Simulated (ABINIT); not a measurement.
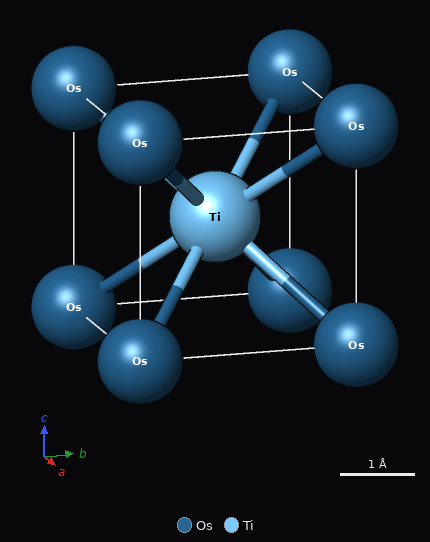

**Figure 1.** The structure as given in the input (ball-and-stick view of the cell of the calculation, seen slightly off an axis). An atom can appear more than once, as a periodic image.

Optical-spectrum calculation, with input and output: TiOs (part 1 of 2)

The run: optical-spectrum calculation of TiOs (2 atoms in the cell). Method and program: Kohn-Sham DFT of a periodic cell, LDA, PseudoDojo NC SR LDA v0.4.1 standard, no spin polarisation (ABINIT 10.8.3).

The structure derives from an entry of the Crystallography Open Database.

Input:
```
ndtset 3

pp_dirpath "./"
pseudos "Os.upf, Ti.upf"

acell 3*1.0
rprim
     5.8203564638     0.0000000000     0.0000000000
     0.0000000000     5.8203564638     0.0000000000
     0.0000000000     0.0000000000     5.8203564638
ntypat 2
znucl 76 22
natom 2
typat 1 2
xred
            0.0            0.0            0.0
            1/2            1/2            1/2

ecut 952.398519 eV

ngkpt 16 16 16
nshiftk 1
shiftk 0.5 0.5 0.5
istwfk *1

ixc 7

occopt 4
tsmear 0.136 eV

nstep 80

iomode 3
prteig 0
prtebands 0

nband1 18
tolvrs1 1.0e-12
prtden1 1
prtwf1 0
kptopt1 1

iscf2 -3
getden2 1
nband2 30
nbdbuf2 4
tolwfr2 1.0e-12
nstep2 120
prtden2 0
kptopt2 1

optdriver3 8
wfk_task3 "wfk_optics_fullbz"
getwfk3 2
nband3 26
kptopt3 1
prtevk3 1
inclvkb3 2
```

File optic.abi:
```
&FILES
 ddkfile_1 = 'runo_DS3_1_EVK.nc',
 ddkfile_2 = 'runo_DS3_2_EVK.nc',
 ddkfile_3 = 'runo_DS3_3_EVK.nc',
 wfkfile = 'runo_DS3_WFK.nc'
/
&PARAMETERS
 broadening = 0.003675,
 domega = 0.002,
 maxomega = 0.8,
 scissor = 0.000000,
 tolerance = 0.002
/
&COMPUTATIONS
 num_lin_comp = 1,
 lin_comp = 11,
 num_nonlin_comp = 0
/
```

Launch command:
```bash
abinit run.abi > log 2>&1
optic optic.abi > optic.log 2>&1
```

Output:
```
.Version 10.8.3 of ABINIT
 DATASET    1 : space group Pm -3 m (#221); Bravais cP (primitive cubic)
================================================================================
 Values of the parameters that define the memory need for DATASET  1.
     intxc =       0    ionmov =       0      iscf =       7    lmnmax =       8
     lnmax =       8     mgfft =      32  mpssoang =       4    mqgrid =    3001
     natom =       2  nloc_mem =       1    nspden =       1   nspinor =       1
    nsppol =       1      nsym =      48    n1xccc =    2501    ntypat =       2
    occopt =       4   xclevel =       1
       mpw =        1967          nfft =       32768          nkpt =         120
================================================================================
================================================================================

 DATASET    2 : space group Pm -3 m (#221); Bravais cP (primitive cubic)
================================================================================
 Values of the parameters that define the memory need for DATASET  2.
     intxc =       0    ionmov =       0      iscf =      -3    lmnmax =       8
     lnmax =       8     mgfft =      32  mpssoang =       4    mqgrid =    3001
     natom =       2  nloc_mem =       1    nspden =       1   nspinor =       1
    nsppol =       1      nsym =      48    n1xccc =    2501    ntypat =       2
    occopt =       4   xclevel =       1
       mpw =        1967          nfft =       32768          nkpt =         120
================================================================================
================================================================================

 DATASET    3 : space group Pm -3 m (#221); Bravais cP (primitive cubic)
================================================================================
 Values of the parameters that define the memory need for DATASET  3.
     intxc =       0    ionmov =       0      iscf =       7    lmnmax =       8
     lnmax =       8     mgfft =      32  mpssoang =       4    mqgrid =    3001
     natom =       2  nloc_mem =       1    nspden =       1   nspinor =       1
    nsppol =       1      nsym =      48    n1xccc =    2501    ntypat =       2
    occopt =       4   xclevel =       1
       mpw =        1967          nfft =       32768          nkpt =         120
================================================================================
================================================================================

--------------------------------------------------------------------------------
------------- Echo of variables that govern the present computation ------------
--------------------------------------------------------------------------------
 -outvars: echo values of preprocessed input variables --------
            acell      1.0000000000E+00  1.0000000000E+00  1.0000000000E+00 Bohr
              amu      1.90200000E+02  4.78800000E+01
             ecut      3.50000000E+01 Hartree
           getden1          0
           getden2          1
           getden3          0
           getwfk1          0
           getwfk2          0
           getwfk3          2
             iscf1          7
             iscf2         -3
             iscf3          7
              ixc           7
           jdtset        1    2    3
                       outvar_i_n : Printing only first  50 k-points.
         kptrlatt       16    0    0      0   16    0      0    0   16
          kptrlen      9.31257034E+01
            natom           2
            nband1         18
            nband2         30
            nband3         26
           nbdbuf1          0
           nbdbuf2          4
           nbdbuf3          0
           ndtset           3
            ngfft          32      32      32
             nkpt         120
            nstep1         80
            nstep2        120
            nstep3         80
             nsym          48
           ntypat           2
                       prtocc : prtvol=0, do not print more k-points.
                       prtocc : prtvol=0, do not print more k-points.
                       prtocc : prtvol=0, do not print more k-points.
           occopt           4
        optdriver1          0
        optdriver2          0
        optdriver3          8
           prtden1          1
           prtden2          0
           prtden3          1
        prtebands           0
           prteig           0
           prtevk1          0
           prtevk2          0
           prtevk3          1
            prtwf1          0
            prtwf2          1
            prtwf3          1
            rprim      5.8203564638E+00  0.0000000000E+00  0.0000000000E+00
                       0.0000000000E+00  5.8203564638E+00  0.0000000000E+00
                       0.0000000000E+00  0.0000000000E+00  5.8203564638E+00
           shiftk      5.00000000E-01  5.00000000E-01  5.00000000E-01
          spgroup         221
           tolvrs1     1.00000000E-12
           tolvrs2     0.00000000E+00
           tolvrs3     0.00000000E+00
           tolwfr1     0.00000000E+00
           tolwfr2     1.00000000E-12
           tolwfr3     0.00000000E+00
           tsmear      4.99790782E-03 Hartree
            typat      1  2
         wfk_task1          0
         wfk_task2          0
         wfk_task3          7
                       outvars : Printing only first  50 k-points.
           xangst      0.0000000000E+00  0.0000000000E+00  0.0000000000E+00
                       1.5399999989E+00  1.5399999989E+00  1.5399999989E+00
            xcart      0.0000000000E+00  0.0000000000E+00  0.0000000000E+00
                       2.9101782319E+00  2.9101782319E+00  2.9101782319E+00
             xred      0.0000000000E+00  0.0000000000E+00  0.0000000000E+00
                       5.0000000000E-01  5.0000000000E-01  5.0000000000E-01
            znucl       76.00000   22.00000

================================================================================

 chkinp: Checking input parameters for consistency, jdtset=   1.

 chkinp: Checking input parameters for consistency, jdtset=   2.

 chkinp: Checking input parameters for consistency, jdtset=   3.

================================================================================
== DATASET  1 ==================================================================

--- !DatasetInfo
iteration_state: {dtset: 1, }
dimensions: {natom: 2, nkpt: 120, mband: 18, nsppol: 1, nspinor: 1, nspden: 1, mpw: 1967, }
cutoff_energies: {ecut:  35.0, pawecutdg:  -1.0, }
electrons: {nelect:   2.80000000E+01, charge:   0.00000000E+00, occopt:   4.00000000E+00, tsmear:   4.99790782E-03, }
meta: {optdriver: 0, ionmov: 0, optcell: 0, iscf: 7, paral_kgb: 0, }
...

 Exchange-correlation functional for the present dataset will be:
  LDA: Perdew-Wang 92 LSD fit to Ceperley-Alder data - ixc=7
  J.P.Perdew and Y.Wang, PRB 45, 13244 (1992)

 Real(R)+Recip(G) space primitive vectors, cartesian coordinates (Bohr,Bohr^-1):
 R(1)=  5.8203565  0.0000000  0.0000000  G(1)=  0.1718108  0.0000000  0.0000000
 R(2)=  0.0000000  5.8203565  0.0000000  G(2)=  0.0000000  0.1718108  0.0000000
 R(3)=  0.0000000  0.0000000  5.8203565  G(3)=  0.0000000  0.0000000  0.1718108
 Unit cell volume ucvol=  1.9717359E+02 bohr^3
 Angles (23,13,12)=  9.00000000E+01  9.00000000E+01  9.00000000E+01 degrees

 getcut: wavevector=  0.0000  0.0000  0.0000  ngfft=  32  32  32
         ecut(hartree)=     35.000   => boxcut(ratio)=   2.06444

--- Pseudopotential description ------------------------------------------------
- pspini: atom type   1  psp file is ./Os.upf
  76.00000  16.00000  180309                  znucl, zion, pspdat
12 -1012 3 -1 1312                            pspcod,pspxc,lmax,lloc,mmax
     nproj     2     2     2     2

- pspini: atom type   2  psp file is ./Ti.upf
  22.00000  12.00000  180309                  znucl, zion, pspdat
12 -1012 2 -1 1568                            pspcod,pspxc,lmax,lloc,mmax
     nproj     2     2     2     0

   1.14850999E+03                                ecore*ucvol(ha*bohr**3)
--------------------------------------------------------------------------------

================================================================================

--- !BeginCycle
iteration_state: {dtset: 1, }
solver: {iscf: 7, nstep: 80, nline: 4, wfoptalg: 0, }
tolerances: {tolvrs: 1.00E-12, }
...

     iter   Etot(hartree)      deltaE(h)  residm     vres2
 ETOT  1  -160.54790384810    -1.605E+02 2.157E-01 1.402E+02
 ETOT  2  -159.80625554313     7.416E-01 1.768E-01 2.891E+03
 ETOT  3  -160.66216084352    -8.559E-01 3.209E-02 3.391E+01
 ETOT  4  -160.67294582330    -1.078E-02 9.637E-03 1.643E+00
 ETOT  5  -160.67343596893    -4.901E-04 3.265E-03 2.670E-01
 ETOT  6  -160.67351549635    -7.953E-05 3.347E-03 1.075E-02
 ETOT  7  -160.67351988506    -4.389E-06 1.404E-03 5.777E-05
 ETOT  8  -160.67352012550    -2.404E-07 1.866E-03 2.125E-06
 ETOT  9  -160.67352016730    -4.180E-08 7.834E-04 2.476E-06
 ETOT 10  -160.67352017667    -9.376E-09 1.260E-03 2.041E-07
 ETOT 11  -160.67352017867    -1.993E-09 8.789E-04 1.731E-09
 ETOT 12  -160.67352017911    -4.449E-10 1.333E-03 2.815E-09
 ETOT 13  -160.67352017921    -1.008E-10 8.874E-04 5.276E-10
 ETOT 14  -160.67352017924    -2.885E-11 1.209E-03 1.234E-10
 ETOT 15  -160.67352017925    -5.912E-12 7.024E-04 1.101E-11
 ETOT 16  -160.67352017925    -3.382E-12 8.687E-04 1.167E-11
 ETOT 17  -160.67352017925    -2.302E-12 4.637E-04 1.239E-12
 ETOT 18  -160.67352017925     6.168E-12 5.326E-04 3.149E-13

 At SCF step   18       vres2   =  3.15E-13 < tolvrs=  1.00E-12 =>converged.

 Cartesian components of stress tensor (hartree/bohr^3)
  sigma(1 1)=  3.75482240E-04  sigma(3 2)=  0.00000000E+00
  sigma(2 2)=  3.75482240E-04  sigma(3 1)=  0.00000000E+00
  sigma(3 3)=  3.75482240E-04  sigma(2 1)=  0.00000000E+00
```

Time and hardware: the ABINIT run behind this (2 atoms in its input) needed 12 min of wall time on one thread of Arm Neoverse V1. The host was shared with other jobs.
